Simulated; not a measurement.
# CH₂N+ (triplet): one geometry, many settings

Aim: run CH₂N+ (triplet) at one geometry under a spread of methods and options, and see what each costs and gives.

The runs use an electronic-structure code, Gaussian basis; the settings change from run to run.

15 further runs of the same task are left out: 6 that didn't finish, 9 set aside as unsound or not needed.

### Step 1. The geometry

The geometry is a PBE0/def2-TZVP stationary point (not a proven minimum) of the parent state, kept for this charge and spin.

4 atoms, charge 1, spin multiplicity 3.

Atoms are counted from 1 here; the program's logs count them from 0.

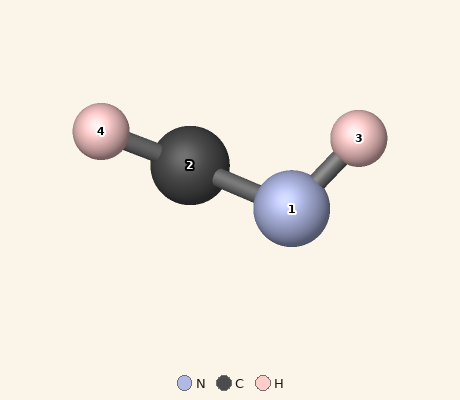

The geometry (nitrogen light blue, carbon dark grey, hydrogen pink); atoms are numbered from 1 in the order of the file.

### Step 2. HF/cc-pVDZ

The input, in.yaml:

```yaml
crystal:
  periodic: [false, false, false]
  atoms:
    - {symbol: N, position_ang: [-0.030066, -0.130755, 0.661245]}
    - {symbol: C, position_ang: [0.116167, 0.102607, -0.745850]}
    - {symbol: H, position_ang: [-0.282647, 0.742725, 1.141042]}
    - {symbol: H, position_ang: [-0.683794, -0.148384, -1.442336]}
basis:
  gaussian: {orbitals: cc-pVDZ}
total_charge: 1
magnetization: {spin_polarized: false, initial_magnetization: 2}
hamiltonian: {xc: hf}
accuracy: high
output: {orbitals: {seedname: orbitals}}
```

Started as:

```
dft run in.yaml --threads 1 --pin off --events-out ev --progress --plain --max-ram 2393MiB
```

Standard output:

```text
Functional definition: HF
  name "HF"
  cite "Fock, Z. Phys. 61, 126 (1930) doi:10.1007/BF01340294"
  parent pbe
  exchange = exact_x
  correlation = 0
814 factors; integrals over basis functions are off by at most 2.4e-9 eV
mean field evaluation 1: about -2528.0774 eV, gradient 2.6e1 eV
mean field evaluation 2: about -2528.0778 eV, gradient 2.6e1 eV
mean field evaluation 4: about -2530.3877 eV, gradient 4.3e0 eV
mean field evaluation 8: about -2530.5457 eV, gradient 3.0e-1 eV
mean field evaluation 16: about -2529.8093 eV, gradient 5.4e0 eV
mean field evaluation 32: about -2527.5193 eV, gradient 1.5e1 eV
mean field evaluation 64: about -2528.2388 eV, gradient 1.4e1 eV
mean field -2530.55012893 eV, -92.9960019698 hartree, gradient 3.1e-8 eV, S^2 2.000000; 0 other end points of the search recorded, 0 dependent functions left out
reference -2530.55012893 eV, -92.9960019698 hartree; 8, 6 occupied and 30, 32 virtual orbitals, 814 factors
Total energy: -2530.55012893 eV, -92.9960019698 hartree
```

Wall time 0.36 s (1 thread of Arm Neoverse V1, shared host).

### Step 3. NEVPT4(SD)(2,3)/STO-3G

in.yaml, as its differences from that of step 2:

```diff
@@ -8,7 +8,5 @@
 basis:
-  gaussian: {orbitals: cc-pVDZ}
+  gaussian: {orbitals: STO-3G}
 total_charge: 1
 magnetization: {spin_polarized: false, initial_magnetization: 2}
-hamiltonian: {xc: hf}
-accuracy: high
-output: {orbitals: {seedname: orbitals}}
+correlation: {method: fic_nevpt4_sd, electrons: outside_noble_gas, active_space: {window: {electrons: 2, orbitals: 3}}}
```

Same command.

Standard output, shortened:

```text
Functional definition: HF
  name "HF"
  cite "Fock, Z. Phys. 61, 126 (1930) doi:10.1007/BF01340294"
  parent pbe
[...]
157 factors; integrals over basis functions are off by at most 4.1e-5 eV
[...]
mean field -2499.42766919 eV, -91.8522726699 hartree, gradient 2.1e-6 eV, S^2 2.000000; 6 other end points of the search recorded, 0 dependent functions left out
reference -2499.42766919 eV, -91.8522726699 hartree; 8, 6 occupied and 4, 6 virtual orbitals, 157 factors
state -2499.42766919 eV, -91.8522726699 hartree
state -2499.42766919 eV, -91.8522726699 hartree; corrected -2502.25268976 eV, -91.9560902609 hartree
WARN: 1 active orbitals are nearly empty or full. The corrections depend on them more than the energy does, and are more stable in an active space without them
Total energy: -2502.25268976 eV, -91.9560902609 hartree
```

Wall time 0.24 s (1 thread of Arm Neoverse V1, shared host).

From the report: 9 determinants; active occupations 1.00, 1.00, 0.00. The report marks this result as in doubt.

### Step 4. CCSD(T) on ROHF/cc-pVDZ

in.yaml, as its differences from that of step 3:

```diff
@@ -8,5 +8,7 @@
 basis:
-  gaussian: {orbitals: STO-3G}
+  gaussian: {orbitals: cc-pVDZ}
 total_charge: 1
 magnetization: {spin_polarized: false, initial_magnetization: 2}
-correlation: {method: fic_nevpt4_sd, electrons: outside_noble_gas, active_space: {window: {electrons: 2, orbitals: 3}}}
+hamiltonian: {pseudopotentials: {relativity: scalar}}
+correlation: {method: ccsd_t, electrons: outside_noble_gas}
+accuracy: high
```

Same command.

Standard output, shortened:

```text
Functional definition: HF
  name "HF"
  cite "Fock, Z. Phys. 61, 126 (1930) doi:10.1007/BF01340294"
  parent pbe
[...]
814 factors; integrals over basis functions are off by at most 2.4e-9 eV
[...]
mean field -2531.68215630 eV, -93.0376032082 hartree, gradient 3.0e-8 eV, S^2 2.000000; 8 other end points of the search recorded, 0 dependent functions left out
[...]
determinant -2531.68215630 eV, -93.0376032082 hartree, with singles and doubles -2538.56687697 eV, -93.2906120263 hartree
determinant -2530.00648082 eV, -92.9760232702 hartree, with singles and doubles -2537.39438987 eV, -93.2475239200 hartree
determinant -2529.91403933 eV, -92.9726261081 hartree, with singles and doubles -2537.15188506 eV, -93.2386120328 hartree
2 core orbitals not correlated: weight in the atoms' cores, before any rotation towards them, 1.000 or more for the frozen orbitals, at most 0.000 for the correlated occupied ones
reference -2531.68215630 eV, -93.0376032082 hartree; 6, 4 occupied and 30, 32 virtual orbitals, 814 factors
second order -5.85938116 eV of doubles, -0.10722173 eV of singles
cycle   1  -6.88664799 eV  change   -1.9e-3 eV  update   4.4e-3
[...]
cycle  35  -6.89653144 eV  change   6.9e-10 eV  update  9.4e-10
perturbative correction -0.27110839 eV, -0.0099630496 hartree
Total energy: -2538.84979613 eV, -93.3010091135 hartree
Relativity: scalar
```

It took 3.4 s on 1 thread of Arm Neoverse V1, shared host.

From the report: correlation -7.1676 eV; T1 0.041; largest double amplitude 0.09.

### Step 5. NEVPT2(4,3)/def2-SVP

in.yaml, as its differences from that of step 4:

```diff
@@ -8,7 +8,5 @@
 basis:
-  gaussian: {orbitals: cc-pVDZ}
+  gaussian: {orbitals: def2-SVP, fitting: {mean_field: def2-universal-jkfit}}
 total_charge: 1
 magnetization: {spin_polarized: false, initial_magnetization: 2}
-hamiltonian: {pseudopotentials: {relativity: scalar}}
-correlation: {method: ccsd_t, electrons: outside_noble_gas}
-accuracy: high
+correlation: {method: sc_nevpt2, electrons: all, active_space: {window: {electrons: 4, orbitals: 3}}}
```

Launched as before.

Standard output, shortened:

```text
Functional definition: HF
  name "HF"
  cite "Fock, Z. Phys. 61, 126 (1930) doi:10.1007/BF01340294"
  parent pbe
[...]
188 factors; integrals over basis functions are off by at most 2.5e-1 eV
[...]
mean field -2528.17221055 eV, -92.9086150812 hartree, gradient 4.0e-6 eV, S^2 2.000000; 6 other end points of the search recorded, 0 dependent functions left out
reference -2528.17221055 eV, -92.9086150812 hartree; 8, 6 occupied and 30, 32 virtual orbitals, 188 factors
state -2528.17221055 eV, -92.9086150812 hartree
state -2528.17221055 eV, -92.9086150812 hartree; corrected -2534.12563003 eV, -93.1273992117 hartree
WARN: 1 active orbitals are nearly empty or full. The corrections depend on them more than the energy does, and are more stable in an active space without them
Total energy: -2534.12563003 eV, -93.1273992117 hartree
```

Run time: 0.36 s. Hardware: 1 thread of Arm Neoverse V1, shared host.

From the report: 9 determinants; active occupations 2.00, 1.00, 1.00. The report marks this result as in doubt.

### Step 6. MRCISD+Q(8,5)/STO-3G

The input, in.yaml:

```yaml
crystal:
  periodic: [false, false, false]
  atoms:
    - {symbol: N, position_ang: [-0.030066, -0.130755, 0.661245]}
    - {symbol: C, position_ang: [0.116167, 0.102607, -0.745850]}
    - {symbol: H, position_ang: [-0.282647, 0.742725, 1.141042]}
    - {symbol: H, position_ang: [-0.683794, -0.148384, -1.442336]}
basis:
  gaussian: {orbitals: STO-3G}
total_charge: 1
magnetization: {spin_polarized: false, initial_magnetization: 2}
hamiltonian: {pseudopotentials: {relativity: scalar}}
correlation: {method: fic_mrcisd_q, electrons: all, active_space: {window: {electrons: 8, orbitals: 5}}}
```

Same command.

Standard output, shortened:

```text
Functional definition: HF
  name "HF"
  cite "Fock, Z. Phys. 61, 126 (1930) doi:10.1007/BF01340294"
  parent pbe
[...]
157 factors; integrals over basis functions are off by at most 4.1e-5 eV
[...]
mean field -2500.32065400 eV, -91.8850892561 hartree, gradient 2.2e-6 eV, S^2 2.000000; 6 other end points of the search recorded, 0 dependent functions left out
reference -2500.32065400 eV, -91.8850892561 hartree; 8, 6 occupied and 4, 6 virtual orbitals, 157 factors
state -2500.32578680 eV, -91.8852778833 hartree
contracted CI cycle   1: correlation 0.00000000 eV, 0.0000000000 hartree, residual 1.15e1 eV
contracted CI cycle   2: correlation -2.52750890 eV, -0.0928842389 hartree, residual 3.07e0 eV
contracted CI cycle   3: correlation -2.83235045 eV, -0.1040869593 hartree, residual 1.57e0 eV
contracted CI cycle   4: correlation -2.92212460 eV, -0.1073860984 hartree, residual 1.03e0 eV
[...]
contracted CI cycle   8: correlation -2.96458766 eV, -0.1089465870 hartree, residual 1.07e-1 eV
contracted CI cycle   9: correlation -2.96491660 eV, -0.1089586755 hartree, residual 5.26e-2 eV
contracted CI cycle  10: correlation -2.96499956 eV, -0.1089617242 hartree, residual 2.62e-2 eV
contracted CI cycle  11: correlation -2.96502283 eV, -0.1089625794 hartree, residual 1.51e-2 eV
contracted CI cycle  12: correlation -2.96503127 eV, -0.1089628895 hartree, residual 9.81e-3 eV
contracted CI cycle  13: correlation -2.96503380 eV, -0.1089629823 hartree, residual 4.96e-3 eV
contracted CI cycle  14: correlation -2.96503433 eV, -0.1089630017 hartree, residual 2.12e-3 eV
contracted CI cycle  15: correlation -2.96503442 eV, -0.1089630053 hartree, residual 8.23e-4 eV
state -2500.32578680 eV, -91.8852778833 hartree; corrected -2503.73324851 eV, -92.0104997913 hartree
WARN: 1 active orbitals are nearly empty or full. The corrections depend on them more than the energy does, and are more stable in an active space without them
Total energy: -2503.73324851 eV, -92.0104997913 hartree
Relativity: scalar
```

Wall time 0.33 s (1 thread of Arm Neoverse V1, shared host).

From the report: 25 determinants; active occupations 2.00, 2.00, 2.00, 1.00, 1.00. The report marks this result as in doubt.

### Step 7. BCCD(T) on UHF/cc-pVDZ

The input, in.yaml:

```yaml
crystal:
  periodic: [false, false, false]
  atoms:
    - {symbol: N, position_ang: [-0.030066, -0.130755, 0.661245]}
    - {symbol: C, position_ang: [0.116167, 0.102607, -0.745850]}
    - {symbol: H, position_ang: [-0.282647, 0.742725, 1.141042]}
    - {symbol: H, position_ang: [-0.683794, -0.148384, -1.442336]}
basis:
  gaussian: {orbitals: cc-pVDZ, fitting: {mean_field: def2-universal-jkfit}}
total_charge: 1
magnetization: {spin_polarized: true, initial_magnetization: 2}
correlation: {method: bccd_t, electrons: all}
output: {forces: true}
```

Same command.

Standard output, shortened:

```text
Functional definition: HF
  name "HF"
  cite "Fock, Z. Phys. 61, 126 (1930) doi:10.1007/BF01340294"
  parent pbe
[...]
188 factors; integrals over basis functions are off by at most 2.6e-1 eV
[...]
mean field -2530.71705889 eV, -93.0021365327 hartree, gradient 2.2e-6 eV, S^2 2.020606; 8 other end points of the search recorded, 0 dependent functions left out
determinant -2530.71705889 eV, -93.0021365327 hartree, with singles and doubles -2537.53603274 eV, -93.2527291995 hartree
determinant -2529.34755079 eV, -92.9518080383 hartree, with singles and doubles -2536.36738871 eV, -93.2097823234 hartree
reference -2530.71705889 eV, -93.0021365327 hartree; 8, 6 occupied and 30, 32 virtual orbitals, 188 factors
second order -5.90585173 eV of doubles, -0.00000000 eV of singles
cycle   1  -6.78715980 eV  change    3.2e-2 eV  update   2.4e-2
[...]
cycle  24  -6.80014385 eV  change   -8.2e-8 eV  update   3.3e-7
perturbative correction -0.29507807 eV, -0.0108439189 hartree
[...]
Total energy: -2537.81228081 eV, -93.2628811290 hartree
Atom 0 at    -0.030066    -0.130755     0.661245 Å, force     0.646817     0.822511    -3.914778 eV/Å
Atom 1 at     0.116167     0.102607    -0.745850 Å, force     0.334991    -1.138399     3.409205 eV/Å
Atom 2 at    -0.282647     0.742725     1.141042 Å, force    -0.363664     0.359954     1.212612 eV/Å
Atom 3 at    -0.683794    -0.148384    -1.442336 Å, force    -0.618144    -0.044066    -0.707039 eV/Å
Dipole moment:    -0.163816     0.263853    -0.178780 e Å
```

Run time: 6 s. Hardware: 1 thread of Arm Neoverse V1, shared host.

From the report: ⟨S²⟩ of the determinant 2.021 (pure triplet: 2.00); correlation -7.0952 eV; largest double amplitude 0.09.

### Step 8. NEVPT2(8,7)/cc-pVDZ

The input, in.yaml:

```yaml
crystal:
  periodic: [false, false, false]
  atoms:
    - {symbol: N, position_ang: [-0.030066, -0.130755, 0.661245]}
    - {symbol: C, position_ang: [0.116167, 0.102607, -0.745850]}
    - {symbol: H, position_ang: [-0.282647, 0.742725, 1.141042]}
    - {symbol: H, position_ang: [-0.683794, -0.148384, -1.442336]}
basis:
  gaussian: {orbitals: cc-pVDZ}
total_charge: 1
magnetization: {spin_polarized: false, initial_magnetization: 2}
correlation: {method: sc_nevpt2, electrons: valence, active_space: {window: {electrons: 8, orbitals: 7}, states: [{multiplicity: 3, weights: [0.5, 1]}]}}
output: {forces: true}
```

Launched as before.

Standard output, shortened:

```text
Functional definition: HF
  name "HF"
  cite "Fock, Z. Phys. 61, 126 (1930) doi:10.1007/BF01340294"
  parent pbe
[...]
702 factors; integrals over basis functions are off by at most 1.8e-7 eV
[...]
mean field -2530.55012888 eV, -92.9960019680 hartree, gradient 3.0e-6 eV, S^2 2.000000; 6 other end points of the search recorded, 0 dependent functions left out
reference -2530.55012888 eV, -92.9960019680 hartree; 8, 6 occupied and 30, 32 virtual orbitals, 702 factors
state -2532.20981527 eV, -93.0569943177 hartree
state -2530.91908212 eV, -93.0095607495 hartree
state -2532.20981527 eV, -93.0569943177 hartree; corrected -2536.72962906 eV, -93.2230944108 hartree
state -2530.91908212 eV, -93.0095607495 hartree; corrected -2535.52273648 eV, -93.1787419267 hartree
[...]
Total energy: -2535.92503401 eV, -93.1935260881 hartree
Atom 0 at    -0.030066    -0.130755     0.661245 Å, force     0.386341     0.231692    -3.352061 eV/Å
Atom 1 at     0.116167     0.102607    -0.745850 Å, force    -0.876381    -0.343962     3.660753 eV/Å
Atom 2 at    -0.282647     0.742725     1.141042 Å, force     0.339061     0.530177     0.850339 eV/Å
Atom 3 at    -0.683794    -0.148384    -1.442336 Å, force     0.150980    -0.417908    -1.159031 eV/Å
Dipole moment:    -0.123722     0.229611    -0.143880 e Å
```

Run time: 7.5 s. Hardware: 1 thread of Arm Neoverse V1, shared host.

From the report: 1,225 determinants; active occupations (of the averaged states) 1.99, 1.97, 1.84, 1.06, 0.75, 0.37, 0.03.

### Step 9. CCSDT/cc-pVDZ

in.yaml, as its differences from that of step 8:

```diff
@@ -11,3 +11,4 @@
 magnetization: {spin_polarized: false, initial_magnetization: 2}
-correlation: {method: sc_nevpt2, electrons: valence, active_space: {window: {electrons: 8, orbitals: 7}, states: [{multiplicity: 3, weights: [0.5, 1]}]}}
-output: {forces: true}
+hamiltonian: {xc: {name: PBE}}
+correlation: {method: ccsdt, electrons: outside_noble_gas}
+scf: {lower_state_search: light}
```

Launched as before.

Standard output, shortened:

```text
Functional definition: PBE
  name "PBE"
  cite "Perdew, Burke & Ernzerhof, Phys. Rev. Lett. 77, 3865 (1996) doi:10.1103/PhysRevLett.77.3865"
  parent pbe
[...]
702 factors; integrals over basis functions are off by at most 1.8e-7 eV
[...]
mean field -2541.01521943 eV, -93.3805869521 hartree, gradient 3.2e-6 eV, S^2 2.000000; 4 other end points of the search recorded, 0 dependent functions left out
[...]
2 core orbitals not correlated: weight in the atoms' cores, before any rotation towards them, 1.000 or more for the frozen orbitals, at most 0.000 for the correlated occupied ones
reference -2529.93229891 eV, -92.9732971354 hartree; 6, 4 occupied and 30, 32 virtual orbitals, 702 factors
second order -6.56952881 eV of doubles, -0.51597083 eV of singles
cycle   1  -7.03047954 eV  change    3.8e-2 eV  update   1.1e-1
[...]
cycle  36  -7.82346113 eV  change   -1.5e-7 eV  update   3.3e-7
Total energy: -2537.75576004 eV, -93.2608040290 hartree
```

Run time: 29 s. Hardware: 1 thread of Arm Neoverse V1, shared host.

From the report: correlation -7.8235 eV; T1 0.026; largest double amplitude 0.22. The orbitals are Kohn-Sham ones, so correlation energy and T1 don't compare with those on Hartree-Fock orbitals.

### Step 10. The runs in one table

 † marks a result that the program doubts.

```
                                       level         correlated  functions  energy (eV)    time
                                  HF/cc-pVDZ                            38   -2530.5501  0.36 s
                    NEVPT4(SD)(2,3)/STO-3G †  outside noble gas         12   -2502.2527  0.24 s
    CCSD(T) on ROHF/cc-pVDZ (relativity set)  outside noble gas         38   -2538.8498   3.4 s
                      NEVPT2(4,3)/def2-SVP †                all         38   -2534.1256  0.36 s
     MRCISD+Q(8,5)/STO-3G (relativity set) †                all         12   -2503.7332  0.33 s
                      BCCD(T) on UHF/cc-pVDZ                all         38   -2537.8123     6 s
NEVPT2(8,7)/cc-pVDZ (mean of several states)            valence         38   -2535.9250   7.5 s
             CCSDT/cc-pVDZ (on PBE orbitals)  outside noble gas         38   -2537.7558    29 s
```

### Step 11. Results

| quantity | value |
| --- | --- |
| runs | 8 |
| quickest | NEVPT4(SD)(2,3)/STO-3G †, 0.24 s |
| slowest | CCSDT/cc-pVDZ (on PBE orbitals), 29 s |

**Reading.** Total energies in different bases, with other cores or another treatment of relativity can't be set against each other. CCSDT/cc-pVDZ (on PBE orbitals) took 119 times as long as NEVPT4(SD)(2,3)/STO-3G †; the jobs differ in more than the method.
